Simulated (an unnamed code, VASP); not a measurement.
# Cross-check of MgI2 between VASP and the unnamed code

Wanted: the spread between two codes on one cell, functional and k mesh. Of the first pair: The structure shown is the end of the VASP relaxation below. Valence electrons are named where the data sets of a main pair hold unlike numbers.

Calculated with the unnamed code; plane waves, with VASP 6.6.1 beside it; single point at PBEsol and band structure at PBEsol.

## 1. Set-up

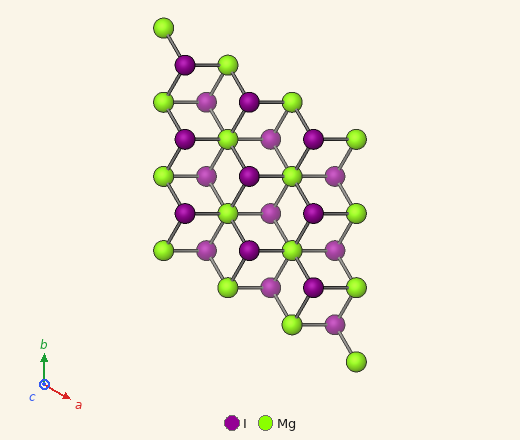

The cell as given, from above (iodine purple, magnesium green). 3×3×1 cells are drawn. Some periodic images of atoms are drawn too.

The cell holds 3 atoms: 2 I and 1 Mg. Its edges and angles: a = 4.140 Å, b = 4.140 Å, c = 18.440 Å, α = 90.0°, β = 90.0°, γ = 120.0°. It derives from MgI2. As first built, before any earlier steps moved the atoms (in the runner's words): kind sheets cut from a layered crystal; sheets 1. Vacuum lies along c.

## 2. VASP: relaxation, PBEsol

This run makes the geometry at which the two programs are then compared.

Lines of VASP's logs that name or quote its potential files are left out.

Input file INCAR:

```
SYSTEM = MgI2
PREC = Normal
ENCUT = 300
EDIFF = 1E-05
NELM = 120
ISMEAR = 0
SIGMA = 0.05
LREAL = .FALSE.
ALGO = Fast
GGA = PS
NBANDS = 14
LORBIT = 11
LWAVE = .FALSE.
LCHARG = .FALSE.
KPAR = 2
IBRION = 2
NSW = 40
ISIF = 2
EDIFFG = -0.03
POTIM = 0.4
MAXMIX = 40
IDIPOL = 3
LDIPOL = .TRUE.
DIPOL = 0.5 0.5 0.5
```

Input file POSCAR:

```
MgI2
1.0
    4.1400000000      0.0000000000      0.0000000000
   -2.0700000000      3.5853451720      0.0000000000
    0.0000000000      0.0000000000     18.4400000000
I Mg
2 1
Direct
    0.3333333330      0.6666666670      0.5932754880
    0.6666666670      0.3333333330      0.4067245120
    0.0000000000      0.0000000000      0.5000000000
```

Input file KPOINTS:

```
Automatic mesh
0
Gamma
9 9 1
0 0 0
```

PAW data sets: I and Mg (PBE family, release 64).

On the command line:

```sh
mpirun -np 2 vasp_std
```

Numbers of over 12 decimals in the logs are rounded to 6 here.

Log:

```text
[banner, memory and clock lines left out]
running    2 mpi-ranks, on    1 nodes
 distrk:  each k-point on    1 cores,    2 groups
 distr:  one band on    1 cores,    1 groups

 POSCAR found type information on POSCAR I Mg
 POSCAR found :  2 types and       3 ions
|                                                                             |
|               ----> ADVICE to this user running VASP <----                  |
|                                                                             |
|     You enforced a specific xc type in the INCAR file but a different       |
|     [... a line on the potential file left out ...]
|     I HOPE YOU KNOW WHAT YOU ARE DOING!                                     |
|                                                                             |

 LDA part: xc-table for (Slater+PW92), standard interpolation
 POSCAR, INCAR and KPOINTS ok, starting setup
 FFT: planning ... GRIDC
 FFT: planning ... GRID_SOFT
 FFT: planning ... GRID
 WAVECAR not read
 entering main loop
       N       E                     dE             d eps       ncg     rms          rms(c)
DAV:   1     0.830271386349E+02    0.83027E+02   -0.34751E+03   336   0.504E+02
DAV:   2     0.120564797923E+01   -0.81821E+02   -0.75213E+02   526   0.115E+02
DAV:   3    -0.825508590087E+01   -0.94607E+01   -0.93995E+01   444   0.452E+01
DAV:   4    -0.855536681165E+01   -0.30028E+00   -0.30022E+00   464   0.102E+01
DAV:   5    -0.855940479984E+01   -0.40380E-02   -0.40379E-02   456   0.127E+00    0.383E+00
RMM:   6    -0.841880553935E+01    0.14060E+00   -0.12988E-01   336   0.155E+00    0.246E+00
RMM:   7    -0.838985809328E+01    0.28947E-01   -0.19287E-01   336   0.192E+00    0.534E-01
RMM:   8    -0.838341523084E+01    0.64429E-02   -0.20091E-02   336   0.740E-01    0.164E-01
RMM:   9    -0.838340363948E+01    0.11591E-04   -0.11697E-03   345   0.248E-01    0.448E-02
RMM:  10    -0.838342164291E+01   -0.18003E-04   -0.18968E-04   355   0.980E-02    0.337E-02
RMM:  11    -0.838345326989E+01   -0.31627E-04   -0.49793E-05   310   0.463E-02    0.445E-02
RMM:  12    -0.838345111437E+01    0.21555E-05   -0.12348E-05   247   0.249E-02
   1 F= -.83834511E+01 E0= -.83834511E+01  d E =-.838345E+01
[...]
2 F= -.83885150E+01 E0= -.83885150E+01  d E =-.506391E-02
[...]
3 F= -.83953769E+01 E0= -.83953769E+01  d E =-.119257E-01
[...]
4 F= -.83978217E+01 E0= -.83978217E+01  d E =-.143706E-01
 curvature:  -2.07 expect dE=-0.831E-03 dE for cont linesearch -0.831E-03
 ZBRENT: bracketing found
 ZBRENT: interpolating
 opt :   5.3493  next Energy=    -8.398864 (dE=-0.154E-01)
 bond charge predicted
       N       E                     dE             d eps       ncg     rms          rms(c)
DAV:   1    -0.839763734797E+01    0.17649E-03   -0.29347E-01   348   0.278E+00    0.245E-01
RMM:   2    -0.839857891678E+01   -0.94157E-03   -0.11142E-02   336   0.657E-01    0.722E-02
RMM:   3    -0.839868653307E+01   -0.10762E-03   -0.10592E-03   336   0.260E-01    0.211E-02
RMM:   4    -0.839871185467E+01   -0.25322E-04   -0.25019E-04   341   0.132E-01    0.226E-02
RMM:   5    -0.839871942336E+01   -0.75687E-05   -0.62691E-05   318   0.658E-02
   5 F= -.83987194E+01 E0= -.83987194E+01  d E =-.152683E-01
 curvature:  -2.59 expect dE=-0.179E-04 dE for cont linesearch -0.179E-04
 trial: gam=-0.03428 g(F)=  0.692E-05 g(S)=  0.000E+00 ort = 0.195E-03 (trialstep = 0.187E+01)
 search vector abs. value=  0.884E-08
 reached required accuracy - stopping structural energy minimisation
```

Parts of OUTCAR (step 2):

```text
ion  position               nearest neighbor table
   1  0.333  0.667  0.593-   3 2.94   3 2.94   3 2.94
   2  0.667  0.333  0.407-   3 2.94   3 2.94   3 2.94
   3  0.000  0.000  0.500-   1 2.94   2 2.94   2 2.94   1 2.94   2 2.94   1 2.94

  LATTYP: Found a hexagonal cell.
 ALAT       =     4.1400000000
 C/A-ratio  =     4.4541062802

 Subroutine GETGRP returns: Found 12 space group operations
 (whereof 12 operations were pure point group operations)

The static configuration has the point symmetry D_3d.

 Found     12 irreducible k-points:

   k-points           NKPTS =     12   k-points in BZ     NKDIM =     12   number of bands    NBANDS=     14

   dimension x,y,z NGX =    18 NGY =   18 NGZ =   80
   dimension x,y,z NGXF=    36 NGYF=   36 NGZF=  160

   ENCUT  =  300.0 eV  22.05 Ry    4.70 a.u.   5.85  5.85 26.04*2*pi/ulx,y,z

   NELECT =      16.0000    total number of electrons

 k-points in reciprocal lattice and weights: Automatic mesh
   0.00000000  0.00000000  0.00000000       0.012
   0.11111111  0.00000000  0.00000000       0.074
   0.22222222  0.00000000  0.00000000       0.074
   0.33333333  0.00000000  0.00000000       0.074
   0.44444444  0.00000000  0.00000000       0.074
   0.11111111  0.11111111  0.00000000       0.074
   0.22222222  0.11111111  0.00000000       0.148
   0.33333333  0.11111111  0.00000000       0.148
   0.44444444  0.11111111  0.00000000       0.074
   0.22222222  0.22222222  0.00000000       0.074
   0.33333333  0.22222222  0.00000000       0.148
   0.33333333  0.33333333  0.00000000       0.025

 dipolmoment           0.000000      0.000000     -0.000000 electrons x Angstroem

 average (electrostatic) potential at core
       1 -97.5682       2 -97.5682       3 -43.8312

 E-fermi :  -2.9607

 k-point     1 :       0.0000    0.0000    0.0000
  band No.  band energies     occupation
    ...
      4      -3.8937      2.00000
      5      -3.4965      2.00000
      6      -3.4965      2.00000
      7      -3.2086      2.00000
      8      -3.2086      2.00000
      9       0.8440      0.00000
     10       1.6047      0.00000
     11       2.8502      0.00000
     12       2.9455      0.00000
     13       3.4818      0.00000
    ...

 k-point     2 :       0.1111    0.0000    0.0000
  band No.  band energies     occupation
    ...
      4      -4.1372      2.00000
      5      -3.7543      2.00000
      6      -3.6509      2.00000
      7      -3.6117      2.00000
      8      -3.2407      2.00000
      9       1.2711      0.00000
     10       2.0835      0.00000
     11       2.7652      0.00000
     12       2.9815      0.00000
     13       3.3845      0.00000
    ...

 k-point     3 :       0.2222    0.0000    0.0000
  band No.  band energies     occupation
    ...
      4      -5.0529      2.00000
      5      -4.3778      2.00000
      6      -3.9544      2.00000
      7      -3.7556      2.00000
      8      -3.3754      2.00000
      9       1.4291      0.00000
     10       2.2618      0.00000
     11       2.9229      0.00000
     12       3.3317      0.00000
     13       3.7913      0.00000
    ...

  Total       -0.1058201     -0.1058201     -0.0176585      0.0000000      0.0000000      0.0000000
  in kB       -0.6194217     -0.6194217     -0.1033647      0.0000000      0.0000000      0.0000000
  external PRESSURE =      -0.4474027 kB  Pullay stress =       0.0000000 kB

  energy-cutoff  :      300.00
  volume of cell :      273.71
      direct lattice vectors                 reciprocal lattice vectors
     4.140000000  0.000000000  0.000000000     0.241545894  0.139456587  0.000000000
    -2.070000000  3.585345172  0.000000000     0.000000000  0.278913173  0.000000000
     0.000000000  0.000000000 18.440000000     0.000000000  0.000000000  0.054229935

 POSITION                                       TOTAL-FORCE (eV/Angst)
 -----------------------------------------------------------------------------------
     -0.00000      2.39023     10.88499        -0.000000     -0.000000     -0.009470
      2.07000      1.19512      7.55501         0.000000      0.000000      0.009470
      0.00000      0.00000      9.22000         0.000000      0.000000      0.000000
 -----------------------------------------------------------------------------------
    total drift:                                0.000000      0.000000     -0.000000

  FREE ENERGIE OF THE ION-ELECTRON SYSTEM (eV)
  ---------------------------------------------------
  free  energy   TOTEN  =        -8.3987194234 eV

  energy  without entropy=       -8.3987194234  energy(sigma->0) =       -8.39871942

 reached required accuracy - stopping structural energy minimisation

 vacuum level on the upper side and lower side of the slab         3.182         3.182

 total charge
# of ion       s       p       d       tot
------------------------------------------
    1        1.504   2.815   0.012   4.331
    2        1.504   2.815   0.012   4.331
    3        0.139   0.114   0.028   0.282
--------------------------------------------------
tot          3.147   5.744   0.053   8.944

[... 3 further parts left out ...]
```

The PAW data sets were made with PBE, which is usual practice but a small mismatch for other functionals.

## 3. The unnamed code: single point, PBEsol

The unnamed code runs on its default PAW (the set named soft_2) files.

The same cell, functional, mesh and smearing now go to the unnamed code, which takes its cutoff from its data sets.

Input file input.yaml:

```yaml
crystal:
  lattice:
    - [4.14, 0.0, 0.0]
    - [-2.07, 3.58534517, 0.0]
    - [0.0, 0.0, 18.44]
  atoms:
    - { symbol: I, position: [0.33333333, 0.66666667, 0.59029222] }
    - { symbol: I, position: [0.66666667, 0.33333333, 0.40970778] }
    - { symbol: Mg, position: [0.0, 0.0, 0.5] }
hamiltonian:
  xc: pbesol
  pseudopotentials: { kind: paw }
kpoints:
  mp_grid: { grid: [9, 9, 1] }
scf:
  occupations: { method: gaussian, width: 0.05 }
  n_extra_bands: 4
efield:
  axis: 3
  dipole_correction: true
  ramp_width: 0.04
output:
  forces: true
  eigenvalues: true
```

On the command line:

```sh
dft run input.yaml --threads 2 --pin off --max-ram 4608MiB --backend cpu --events-out ev --progress --plain --runs-dir out
```

Log:

```text
scf.n_extra_bands = 4 over 22 filled bands (N_el = 44.0): the run solves 26 bands
Engine: dft, aarch64-unknown-linux-gnu
Pseudopotentials: kind: paw
Pseudopotential: I, paw, valence charge 17, recommended cutoff 420 eV (normal), I.paw
Pseudopotential: Mg, paw, valence charge 10, recommended cutoff 420 eV (normal), Mg.paw
Functional definition: PBEsol
  exchange = pbesol_x
  correlation = pbesol_c
Crystal: 3 atoms, lattice volume = 273.711 Å³
Basis set: ecut = 420 eV, 5269 PW (Γ), exchange–correlation on 60×60×250 points (8 copies of the dense FFT grid, shifted against one another)
Bands: 26, of which v1, the nominal top of the filled ones, is band 22 counted from 1 (21 counted from 0)
Symmetry: 6 space group operations
k-points: 12 of 81 (time reversal used)
Non-local potential: I, projectors of the file, l = 0: 2, l = 1: 2, l = 2: 2, l = 3: 2
Non-local potential: Mg, projectors of the file, l = 0: 3, l = 1: 2, l = 2: 1
PAW form: soft (Blöchl's): semilocal exchange-correlation on the pseudo side does not see the compensation charge
PAW frozen core: I, regenerated for the run's functional, and the local potential with it (the file was generated under x = pbe(κ = 0.804, μ = 0.219515), c = pbe(β = 0.066725))
PAW frozen core: Mg, regenerated for the run's functional, and the local potential with it (the file was generated under x = pbe(κ = 0.804, μ = 0.219515), c = pbe(β = 0.066725))
PAW one-centre angular grid: I, 590 points (default); XC on 64 Gauss nodes
PAW one-centre angular grid: Mg, 110 points (default); XC on 64 Gauss nodes
Initial density: superposition of atomic densities (neutral atoms: chi_scale 0, normalization atom), corrected by the library's trained network
Initial wavefunctions: pseudopotential atomic-orbital guess
Functional: x = pbesol(κ = 0.804, μ = 0.123457), c = pbesol(β = 0.046)
SCF iter   1: F=—  HF=-16779.804143 eV  |F-HF|=—  |Δ(HF+E_count)|=         —  Δρ=1.36e-3  dr2=4.51e-3  ethr=1.77e-3  p=0.000 e·Å  D=3.56e-14 V/Å  ΔV_dip=-0.00 eV  dr2_dipole=3.96e-10  V_vac-E_F(+/−)=4.71/4.71 eV  ⟨swp⟩=12.3  Hψ=1924  notcnv=0
efield: sawtooth ramp at fractional position 0.9800 (placed from the atoms, in the widest stretch of the axis that holds none; the zero of the levels goes with the place), width 0.0400; the density the first Hamiltonian is built on has a dipole p = 0.000 e·Å; the dipole correction subtracts the counter field D = 3.56e-14 V/Å, which shifts the + side's vacuum level by -0.00 eV against the − side's; the planar-averaged density in the ramp window peaks in size at 3.9e-5 e/Å³
preconditioner: auto → Resta (q_TF=auto, 2.012 Å⁻¹)  ε∞=1.9  [insulator: Δε(μ)=3.657 eV  Ē_g=9.734 eV  σ=0.050 eV  W_gap=1.00  n_scr=40 (ndim 8)  ℏωp=9.0 eV  f_vac=0.627  D(μ)=0.00/eV (n_scr^D=0)  ε∞_Penn≈1.9  vacuum switching on, ρ_ref=6.9e-3 e/Å³]
SCF iter   2: F=—  HF=-16779.803683 eV  |F-HF|=—  |Δ(HF+E_count)|=   4.59e-4  Δρ=6.70e-4  dr2=2.29e-3  ethr=1.03e-5  p=-0.000 e·Å  D=-7.11e-6 V/Å  ΔV_dip=0.00 eV  dr2_dipole=6.18e-10  V_vac-E_F(+/−)=4.66/4.66 eV  ⟨swp⟩=3.1  Hψ=828  notcnv=0
SCF iter   3: F=—  HF=-16779.804242 eV  |F-HF|=—  |Δ(HF+E_count)|=   5.59e-4  Δρ=3.99e-4  dr2=2.22e-3  ethr=5.20e-6  p=0.000 e·Å  D=1.36e-5 V/Å  ΔV_dip=-0.00 eV  dr2_dipole=4.25e-9  V_vac-E_F(+/−)=4.55/4.55 eV  ⟨swp⟩=3.7  Hψ=683  notcnv=0
SCF iter   4: F=—  HF=-16779.803730 eV  |F-HF|=—  |Δ(HF+E_count)|=   5.12e-4  Δρ=1.27e-4  dr2=9.81e-5  ethr=5.05e-6  p=-0.000 e·Å  D=-1.36e-6 V/Å  ΔV_dip=0.00 eV  dr2_dipole=2.20e-11  V_vac-E_F(+/−)=4.57/4.57 eV  ⟨swp⟩=2.0  Hψ=370  notcnv=0
SCF iter   5: F=—  HF=-16779.803722 eV  |F-HF|=—  |Δ(HF+E_count)|=   8.83e-6  Δρ=3.18e-5  dr2=3.09e-6  ethr=2.23e-7  p=0.000 e·Å  D=6.39e-6 V/Å  ΔV_dip=-0.00 eV  dr2_dipole=9.58e-10  V_vac-E_F(+/−)=4.57/4.57 eV  ⟨swp⟩=2.1  Hψ=391  notcnv=0
SCF iter   6: F=—  HF=-16779.803723 eV  |F-HF|=—  |Δ(HF+E_count)|=   1.58e-6  Δρ=6.69e-6  dr2=1.54e-7  ethr=7.03e-9  p=-0.000 e·Å  D=-7.08e-6 V/Å  ΔV_dip=0.00 eV  dr2_dipole=1.14e-9  V_vac-E_F(+/−)=4.57/4.57 eV  ⟨swp⟩=2.0  Hψ=516  notcnv=0
SCF iter   7: F=-16779.803724 eV  HF=-16779.803724 eV  |F-HF|=2.30e-8  |Δ(HF+E_count)|=   5.02e-7  Δρ=1.42e-6  dr2=2.40e-8  ethr=2.27e-10  p=0.000 e·Å  D=1.92e-5 V/Å  ΔV_dip=-0.00 eV  dr2_dipole=8.08e-9  V_vac-E_F(+/−)=4.57/4.57 eV  ⟨swp⟩=9.8  Hψ=1571  notcnv=0
SCF 1 converged in 7 iterations: F = -16779.803724 eV  dr2 = 2.40e-8
  greatest PAW one-centre occupation: 1.000 electrons in one spin orbital (limit 2), on the Mg atom at site 2 (counted from 0), in its partial waves of l = 0
SCF converged after 7 iterations
Free energy (F): -16779.803724 eV
Harris-Foulkes:  -16779.803724 eV  (|F-HF|=2.30e-8)
Internal energy: -16779.803724 eV  (E = F + TS)
E sigma→0 (E₀):  -16779.803724 eV
Fermi energy:    -0.397452 eV
Dipole field:    D = -0.000084 V/Å  (p = -0.000127 e·Å, saw-weighted, corrected)
Work function:   Φ+ = 4.5707 eV   Φ− = 4.5691 eV
Levels:          The Fermi level and band energies are counted from a zero that moves with the ramp; work functions are not
--- Per-component energies (eV) ---
  E_band       = -1431.612196
  E_kinetic    = 454.623052
  E_local      = -23662.791981  (includes V_loc(G=0)·N_el)
  E_nonlocal   = -80.998814
  E_hartree    = 11507.356764
  E_xc         = -282.824829
  E_vxc        = -293.797505  (∫ρ·V_xc dr)
  E_paw        = -9755.723601  (= ΣΔE_a)
  E_vpaw       = -863.361933  (= ΣTr[D̂ρ^β])
  E_aug_tail   = 0.000013  (compensation charges beyond the density's cutoff)
  E_efield     = 0.000000  (sawtooth field / dipole correction)
  E_vefield    = 0.000000  (∫n·V_field dr)
  E_ewald      = 5039.672527
  E_core_change = 0.883146  (= ΣΔE_core)
  E_smearing   = -0.000000  (= −TS)
  E_closure    = 0.000000  (closes the sum)
  Σ components = -16779.803724   (vs F -16779.803724, Δ=0.00e0)
--- Forces (eV/Å), atoms counted from 1 ---
  atom   1  I      0.00000000     0.00000000    -0.00336754
  atom   2  I     -0.00000000    -0.00000000     0.00352992
  atom   3  Mg    -0.00000000     0.00000000    -0.00013807
  max |Σ_I F_I| component: 2.43e-5 eV/Å
--- Band table (eV; the first three rows and the last of 12) ---
  k-point 0: bands = [... 18 lower, -2.5233, -2.5233, -2.2364, -2.2364, 1.8243, 2.5888, 3.8247, 3.9221]
  k-point 1: bands = [... 18 lower, -2.7821, -2.6769, -2.6388, -2.2687, 2.2503, 3.0685, 3.7489, 3.9600]
  k-point 2: bands = [... 18 lower, -3.4027, -2.9792, -2.7847, -2.4034, 2.4137, 3.2451, 3.9101, 4.3122]
  k-point 11: bands = [... 18 lower, -4.7406, -4.2169, -3.0235, -3.0234, 2.2304, 4.2066, 4.2067, 5.7583]
```

Elapsed: 8.2 s, on 2 threads of Arm Neoverse N1, shared host; peak memory 0.43 GiB; 14 s of CPU time.

## 4. Differences

Known differences besides the potentials themselves: the data sets hold 44 valence electrons in the unnamed code (on its default PAW (the set named soft_2) files) and 16 in VASP; the cutoff is 420 eV in the unnamed code and 300 eV in VASP (PREC = Normal); the unnamed code makes its cores anew for this functional, VASP keeps those of its PBE data sets; VASP leaves aspherical gradient terms in its spheres out (LASPH is not set), the unnamed code keeps them. Total energies have different zeros and are not compared.

Both answers:

```
              quantity  unnamed  VASP  difference
gap on the k mesh (eV)   3.679  3.666      +0.012
```

At this near-relaxed geometry the largest component of a force difference is 6 meV/Å. A gap on the mesh is an upper bound, since the band edges may lie between its points. VASP's last cycles still show a density residual of 2e-03, so its state may not be settled. With vacuum in the cell, a pressure given here is an average over mostly empty space and none of the material.

[end of part 1 of 2]

[Lines on the potential files, build, host, timing and source positions are cut from VASP's logs without a mark.]

[Logs are printed without paths, hosts, clocks, repeated set-up lines and the standing remarks that a program may print on its own settings, such as how far it seeks lower states.]

[Hosts, paths, dates, database ids (printed as entryN), source tags and the programs' standing remarks are cut or masked in the printed files.]
